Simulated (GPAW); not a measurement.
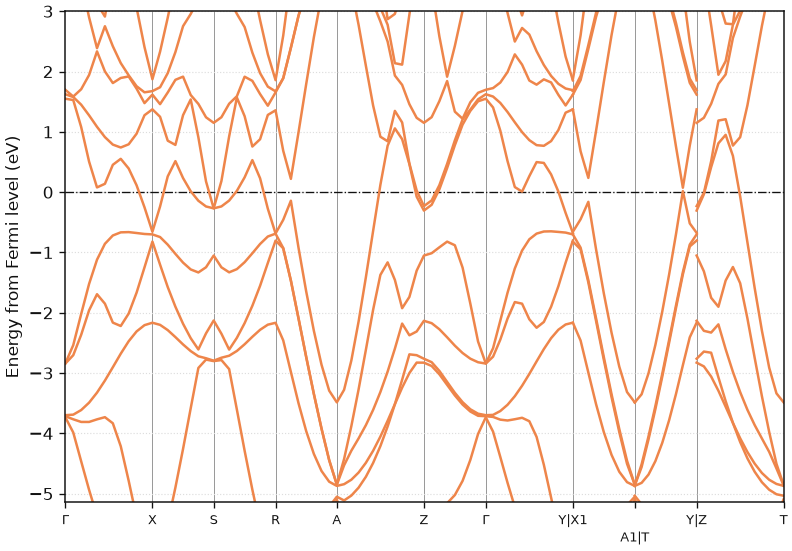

Band structure. Energies are counted from the Fermi level.

This input was run:

```python
from ase import Atoms
from ase.dft.bandgap import bandgap
from ase.io import write
from ase.units import GPa
from gpaw import GPAW, PW, setup_paths

setup_paths.insert(0, '.')

atoms = Atoms(['Se', 'Ga', 'Ga', 'Ga'],
              cell=[[4.432465, 0.022162325, 0.0],
                    [0.022162325, 4.432465, 0.0],
                    [0.0, 0.0, 4.432465]],
              scaled_positions=[[0.0, 0.0, 0.0],
                                [0.5, 0.5, 0.0],
                                [0.5, 0.0, 0.5],
                                [0.0, 0.5, 0.5]],
              pbc=True)

calc = GPAW(mode=PW(600),
            xc='PBEsol',
            kpts={'size': (6, 6, 6), 'gamma': True},
            occupations={'name': 'fermi-dirac', 'width': 0.05},
            nbands=18,
            convergence={'density': 1e-05, 'energy': 1e-05},
            maxiter=150,
            txt='gpaw.txt')
atoms.calc = calc
energy = atoms.get_potential_energy()
forces = atoms.get_forces()
stress = atoms.get_stress()
calc.write('gs.gpw')
write('result.traj', atoms)
print(f'Energy: {energy:.6f} eV')
print('Forces (eV/A):')
print(forces.round(4))
print('Stress (GPa):', (stress / GPa).round(3))
print('Fermi level:', round(calc.get_fermi_level(), 4), 'eV')
print(f'Gap: {bandgap(calc)[0]:.4f} eV, direct: {bandgap(calc, direct=True)[0]:.4f} eV')

path = atoms.cell.bandpath('GXSRAZGYX1A1TY,ZT', npoints=100, eps=1e-4)
bs_calc = calc.fixed_density(kpts=path, symmetry='off', nbands=33,
                             convergence={'bands': 'CBM+6.0', 'eigenstates': 1e-6}, txt='bands.txt')
bs = bs_calc.band_structure()
bs.write('bs.json')
print(f'Gap on the path: {bandgap(bs_calc)[0]:.4f} eV')
```

System: Ga$_{3}$Se, space group Cmmm, 4 atoms in the primitive cell.

Level of theory: PBEsol, PAW data sets generated in the run's folder for this functional, no spin polarisation, no spin-orbit coupling, 6×6×6 k mesh, 600 eV cutoff, Fermi-Dirac smearing of 0.05 eV; code GPAW 26.7.0.

### Metal, semiconductor or insulator?

A metal: bands cross the Fermi level along this path.

### Which levels at R lie nearest to the Fermi level?

At R the nearest levels lie 0.69 eV below and 1.36 eV above the Fermi level.

Spin-orbit coupling is left out, which matters for Se. The cell is under a strain of +1 % (shear xy). The cell is at −4 GPa in this functional. The cell comes from a database of computed structures, and whether it is the stable form of this composition wasn't checked. Bands are joined in order of energy, so crossings between the computed points show as kinks or gaps. In reduced coordinates of the cell that was run, X is (0.495, −0.495, 0), S is (0, −0.5, 0), R is (0, −0.5, −0.5), A is (0.495, −0.495, −0.5), Z is (0, 0, −0.5), Y is (−0.5, −0.5, 0), X1 is (−0.495, −0.505, 0), A1 is (−0.495, −0.505, −0.5) and T is (−0.5, −0.5, −0.5).

The PBEsol band structure behind this (4 atoms in its input) took 2 min of wall time on one thread of Arm Neoverse V1. The host was shared with other jobs, which can slow a run.
